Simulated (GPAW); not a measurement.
# Magnetic state of FeI2 from several starts

Wanted: the moments of FeI2 and the energy of each order that was tried.

Calculated with GPAW 26.7.0; PBE with U = 4.5 eV on Fe d; plane waves with GPAW's PAW setups, scalar-relativistic.

The database entry behind the starting cell has ideal inner coordinates that were not refined, so it need not match the best structure at ambient conditions.

### 1. Starting point

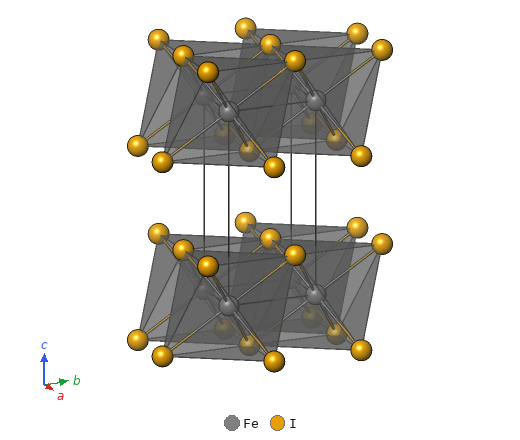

Start, viewed slightly off an axis; iron grey, iodine orange. Some periodic images of atoms are drawn too.

### 2. Run 1 (ferro +)

Parallel moments need no larger cell; this start tests for a ferromagnetic state only. A Hubbard U of customary size acts on the open shell; it was not fitted to this crystal.

order1.py

```python
import json
import numpy as np
from ase import Atoms
from ase.parallel import paropen, parprint
from gpaw import GPAW

atoms = Atoms(['Fe', 'I', 'I'],
    cell=[[4.04, 0.0, 0.0],
         [-2.02, 3.49874263, 0.0],
         [0.0, 0.0, 6.75]],
    scaled_positions=[[0.0, 0.0, 0.0],
         [0.33333333, 0.66666667, 0.25],
         [0.66666667, 0.33333333, 0.75]],
    pbc=True,
    magmoms=[4.0, 0.0, 0.0])
atoms.calc = GPAW(mode={'name': 'pw', 'ecut': 550},
    xc='PBE',
    kpts={'size': (6, 6, 6), 'gamma': True},
    occupations={'name': 'fermi-dirac', 'width': 0.05},
    convergence={'density': 1e-05, 'energy': 1e-05},
    maxiter=200,
    setups={'Fe': ':d,4.5'},
    symmetry={'tolerance': 1e-4},
    txt='order1.txt')
e = atoms.get_potential_energy(force_consistent=True)
res = {'free_energy': e, 'energy_sigma0': atoms.get_potential_energy(), 'fermi_energy': atoms.calc.get_fermi_level()}
res['moments'] = atoms.get_magnetic_moments().tolist()
res['total'] = atoms.get_magnetic_moment()
parprint('site moments (muB):', np.round(res['moments'], 3))
parprint(f"total moment: {res['total']:.3f} muB")
parprint(f'free energy: {e:.6f} eV')
atoms.calc.write('order1.gpw')
with paropen('results.json', 'w') as f:
    json.dump(res, f)
```

Run with:

```
$ OMP_NUM_THREADS=1 mpirun -n 4 gpaw python order1.py > order1.log
```

Numbers of over 12 decimals in the logs are rounded to 6 here.

Log:

```text
site moments (muB): [3.641 0.081 0.081]
total moment: 4.000 muB
free energy: -10.411356 eV

--- order1.txt ---
Input parameters:
  mode=PW(ecut=550),
  convergence={'density': 1e-05, 'energy': 1e-05},
  kpts=MonkhorstPack(size=(6, 6, 6), gamma=True),
  maxiter=200,
  occupations=Occupations(name='fermi-dirac', width=0.05),
  setups={'Fe': ':d,4.5'},
  symmetry=Symmetry(tolerance=0.0001),
  xc=XC(name='PBE')

Diagonalizing LCAO Hamiltonian
Converting LCAO to pw mode

             I

         I

       Fe

Atoms  # Å, Bohr magnetons
|   | symbol |         x |        y |        z |    initial magnetic moments |
|---|--------|-----------|----------|----------|-----------------------------|
| 0 |     Fe |  0.000000 | 0.000000 | 0.000000 | ( 0.0000,  0.0000,  4.0000) |
| 1 |      I | -0.000000 | 2.332495 | 1.687500 | ( 0.0000,  0.0000,  0.0000) |
| 2 |      I |  2.020000 | 1.166248 | 5.062500 | ( 0.0000,  0.0000,  0.0000) |

Unit cell  # Å
| periodic |         x |        y |        z |  lengths |     angles |
|----------|-----------|----------|----------|----------|------------|
|      yes |  4.040000 | 0.000000 | 0.000000 | 4.040000 |  90.000000 |
|      yes | -2.020000 | 3.498743 | 0.000000 | 4.040000 |  90.000000 |
|      yes |  0.000000 | 0.000000 | 6.750000 | 6.750000 | 120.000000 |

Number of symmetries: 12

BZ-sampling:
  Number of BZ points: 216
  Number of IBZ points: 34

  Monkhorst-Pack size: [6, 6, 6]
  Monkhorst-Pack shift: [0.083333, 0.083333, 0.083333]

K-points  # in reciprocal-cell coordinates
|     |                                coordinates |     weight |
|-----|--------------------------------------------|------------|
|   0 | (  0.00000000,   0.00000000,   0.00000000) | 0.00462963 |
|   1 | (  0.00000000,   0.00000000,   0.16666667) | 0.00925926 |
|   2 | (  0.00000000,   0.00000000,   0.33333333) | 0.00925926 |
|   3 | (  0.00000000,   0.00000000,   0.50000000) | 0.00462963 |
|   4 | (  0.16666667,   0.00000000,  -0.33333333) | 0.02777778 |
|   5 | (  0.16666667,   0.00000000,  -0.16666667) | 0.02777778 |
|   6 | (  0.16666667,   0.00000000,   0.00000000) | 0.02777778 |
|   7 | (  0.16666667,   0.00000000,   0.16666667) | 0.02777778 |
|   8 | (  0.16666667,   0.00000000,   0.33333333) | 0.02777778 |
|   9 | (  0.16666667,   0.00000000,   0.50000000) | 0.02777778 |
| ... |                                            |            |
|  33 | (  0.50000000,   0.50000000,   0.50000000) | 0.01388889 |

Plane wave coefficients: 2822
Cutoff: 550.0 eV

Spin-components: 2 (collinear spins)
Bands:           17
Projectors:      16
Spin-degeneracy: 1
Datatype:        complex128

Parallelization:
  kpt:    4
  domain: 1
  band:   1

Density:
  Valence electrons: 22.0
  Components: 2
  Grid points: [24 24 40]
  Charge: 0.0  # |e|

Potential:
  Grid points: [24 24 40]

species:
  Fe:
    name:    Iron
    Z:       26.0
    valence: 8
    core:    18
    charge:  0.0  # [|e|]
    Hubbard: {U: 4.5,  # eV
              l: 2,
              scale: True}
    compensation charges:
      type: gauss
      rc: 0.33  # [Å]
      lmax: 2
    cutoffs:
      filter: 2.06  # [Å]
      core: 2.67  # [Å]
    projectors
    | kind |    occ | energy [eV] | rcut [Å] |
    |------|--------|-------------|----------|
    |   4s |  2.000 |      -5.291 |    1.164 |
    |   4p |  0.000 |      -1.326 |    1.058 |
    |   3d |  6.000 |      -7.505 |    1.058 |
    |    s |        |      21.920 |    1.164 |
    |    p |        |      25.885 |    1.058 |
    |    d |        |      19.706 |    1.058 |

    Using partial waves for Fe as LCAO basis

  I:
    name:    Iodine
    Z:       53.0
    valence: 7
    core:    46
    charge:  0.0  # [|e|]
    compensation charges:
      type: gauss
      rc: 0.37  # [Å]
      lmax: 2
    cutoffs:
      filter: 2.06  # [Å]
      core: 2.90  # [Å]
    projectors
    | kind |    occ | energy [eV] | rcut [Å] |
    |------|--------|-------------|----------|
    |   5s |  2.000 |     -17.382 |    1.164 |
    |   5p |  5.000 |      -7.088 |    1.164 |
    |    s |        |       9.829 |    1.164 |
    |    p |        |      20.123 |    1.164 |
    |    d |        |       0.000 |    1.164 |

    Using partial waves for I as LCAO basis

Reference energy: -421701.045933  # eV

eigensolver:
  PPCG
  Converge bands: occupied
  niter=2

density mixing:
  MSR1-Mixer
  Pratt-step length: 0.05
  Maximum mixing coefficient: 0.75
  Old densities: 10
  SVD Regularization: 0.005
  Good broyden scale: 1.0
  Trust region scale: 1.0
  Backstep threshold: 4.0
  History deletion threshold: 6.0
  Fourier metric: weight=20.0, sigma=0.015

occupation numbers:
  Fermi-Dirac:
    width: 0.0500  # eV

poisson solver:
  ecut: 4400.0  # eV

xc functional:
  name: PBE with 2 nearest neighbor stencil

convergence criteria:
- Maximum integral of absolute [dens]ity change: 1e-05 electrons / valence electron
- Maximum [total energy] change in last 3 cyles: 1e-05 eV / valence electron
- Maximum integral of absolute [eigenst]ate change: 4e-08 eV^2 / valence electron
maximum number of iterations: 200

SCF iterations
|iter     |      energy | eigst |  dens |  magmom |
|---------|-------------|-------|-------|---------|
|iter:   1|       0s |  -10.232953 | -0.03 |       |  +4.0025|
|iter:   2|       1s |  -10.242325 | -1.98 | -1.09 |  +4.0023|
|iter:   3|       2s |  -10.374891 | -2.37 | -1.13 |  +4.0010|
|iter:   4|       3s |  -10.390947 | -2.74 | -1.39 |  +4.0003|
|iter:   5|       4s |  -10.407094 | -3.42 | -1.89 |  +4.0000|
|iter:   6|       5s |  -10.445215 | -3.99 | -2.01 |  +4.0000|
|iter:   7|       6s |  -10.414525 | -4.25 | -1.76 |  +4.0000|
|iter:   8|       8s |  -10.398149 | -4.20 | -1.92 |  +4.0000|
|iter:   9|       9s |  -10.399194 | -4.44 | -2.36 |  +4.0000|
|iter:  10|      10s |  -10.399484 | -5.05 | -2.85 |  +4.0000|
|iter:  11|      11s |  -10.399521 | -6.05 | -3.02 |  +4.0000|
|iter:  12|      12s |  -10.399594c| -5.99 | -3.20 |  +4.0000|
|iter:  13|      13s |  -10.399646c| -6.53 | -3.65 |  +4.0000|
|iter:  14|      14s |  -10.399657c| -7.60c| -4.41 |  +4.0000|
|iter:  15|      15s |  -10.399658c| -7.86c| -5.01c|  +4.0000|

Converged in 15 steps
Energy contributions relative to reference atoms: (reference = -421701.045933)

Energy contributions:
  Kinetic:          32.719201
  Coulomb:         -28.431954
  Zero:             -0.113724
  External:          0.000000
  Xc:              -14.561482
  Entropy:          -0.023397
  Spinorbit:         0.000000
  ----------------------------
  Free energy:     -10.411356
  Extrapolated:    -10.399658

dipole moment: (-4.846011, -8.393538, -16.193355)  # |e|*Ang

Total magnetic moment: (0.000000, 0.000000, 4.000000)

Local magnetic moments
|        x |        y |        z |
|----------|----------|----------|
| 0.000000 | 0.000000 | 3.640881 |  # Fe   0
| 0.000000 | 0.000000 | 0.080963 |  # I    1
| 0.000000 | 0.000000 | 0.080963 |  # I    2

Fermi level: 5.050
Eigenvalues  # (at kpt = [0.000, 0.000, 0.000])
| band index |      eig [eV] | occ [0-1] |      eig [eV] | occ [0-1] |
|------------|---------------|-----------|---------------|-----------|
|          0 |        -8.976 |     1.000 |        -8.880 |     1.000 |
|        ... |               |           |               |           |
|          4 |        -1.701 |     1.000 |         2.598 |     1.000 |
|          5 |        -1.491 |     1.000 |         3.429 |     1.000 |
|          6 |        -1.491 |     1.000 |         3.523 |     1.000 |
|          7 |        -0.243 |     1.000 |         3.523 |     1.000 |
|          8 |         3.340 |     1.000 |         4.907 |     0.946 |
|          9 |         3.417 |     1.000 |         4.908 |     0.945 |
|         10 |         3.417 |     1.000 |         4.939 |     0.901 |
|         11 |         3.549 |     1.000 |         7.006 |     0.000 |
|         12 |         3.549 |     1.000 |         7.007 |     0.000 |
|         13 |         7.089 |     0.000 |         7.533 |     0.000 |
|         14 |         8.457 |     0.000 |         8.508 |     0.000 |
|         15 |        10.414 |     0.000 |        10.787 |     0.000 |
|         16 |        10.414 |     0.000 |        10.788 |     0.000 |

No gap
No difference between direct/indirect transitions
```

Run time: 20 s. Hardware: 4 MPI ranks of Intel Xeon Platinum 8375C at 2.90GHz (Ice Lake), shared host; peak memory 0.89 GiB; 80 s of CPU time.

Spin moment in the augmentation sphere by atom:

```csv
atom,spin moment in the augmentation sphere (μB)
Fe1,3.64
I2,0.08
I3,0.08
```

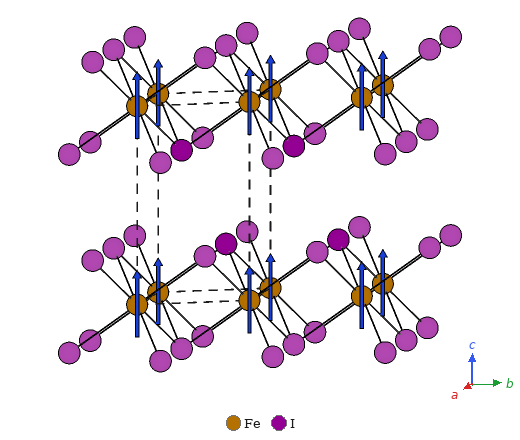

Spin moment in the augmentation sphere as arrows, the longest 3.64 μB. Up and down stand for the sign. Arrows give size and sign along the axis of quantisation, drawn up and down the page. 1×2×1 cells are drawn. Some periodic images of atoms are drawn too.

Numbers from this step:

```yaml
magnetization: 4 μB
final_state: ferromagnetic
```

After 15 cycles the largest moment stands at 3.64 μB.

(Continued in part 2 of 2.)

[Logs and program files are shortened in this print: banners, set-up blocks, solver, clock and traceback lines can be left out without a mark of their own.]

[Logs are printed without paths, hosts, clocks, repeated set-up lines and the standing remarks that a program may print on its own settings, such as how far it seeks lower states.]

[Hosts, paths, dates, database ids (printed as entryN), source tags and the programs' standing remarks are cut or masked in the printed files.]

[Where a cell is said to come from a database of computed structures, the database is the Materials Project.]
